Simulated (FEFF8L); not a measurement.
# Fine structure above the Cu K edge of ZnCu₂SnSe₄

ZnCu₂SnSe₄, tetragonal, space group I4̄ (No. 82); a = 5.771 Å and c = 11.480 Å. The EXAFS of one Cu site was computed with FEFF from the structure: scattering paths within 5.1 Å, amplitude factor 1. Left: the oscillations, weighted by k². Right: the size of their Fourier transform over k from 3 to 11.5 1/Å. Ticks at the foot mark the neighbours' distances.

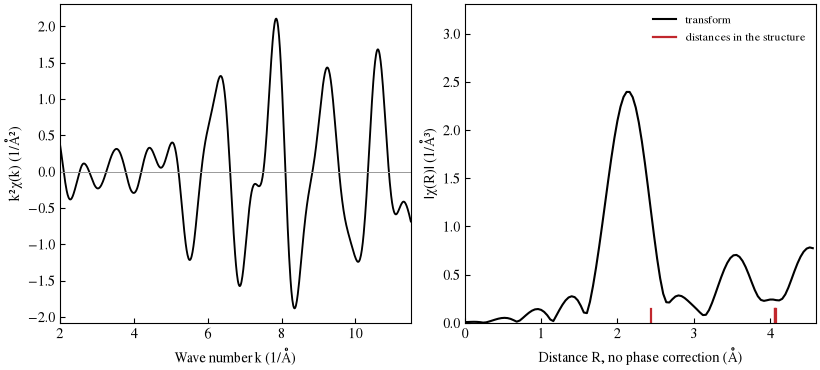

The nearest neighbours are four Se at 2.44 Å, four Cu at 4.07 Å, four Zn at 4.07 Å and four Sn at 4.08 Å. The transform's peaks needn't stand at these distances: no phase correction is made, shells interfere, scattering over several neighbours adds peaks of its own, and a heavy neighbour alone can give two peaks. The crystal has two inequivalent Cu sites, over which a measurement averages. The highest peak lies at 2.14 Å. Thermal motion is put in for 10 K by a Debye model, whose Debye temperature of 180 K is assumed. One Debye temperature serves for all pairs, so stiff bonds are damped too much and soft ones too little. The cell comes from a calculation, not from diffraction.

Wall times in the study that this comes from, which may hold more runs than are used here (FEFF8L, ZnCu2SnSe4, core hole full), all on 1 thread of Arm Neoverse V1, shared host:

| run | wall time |
| --- | --- |
| EXAFS paths | 15 s |
| EXAFS from stored paths | 0.07 s |

Each time is that of one step. Some steps read the files of earlier runs, which need not all be listed here.
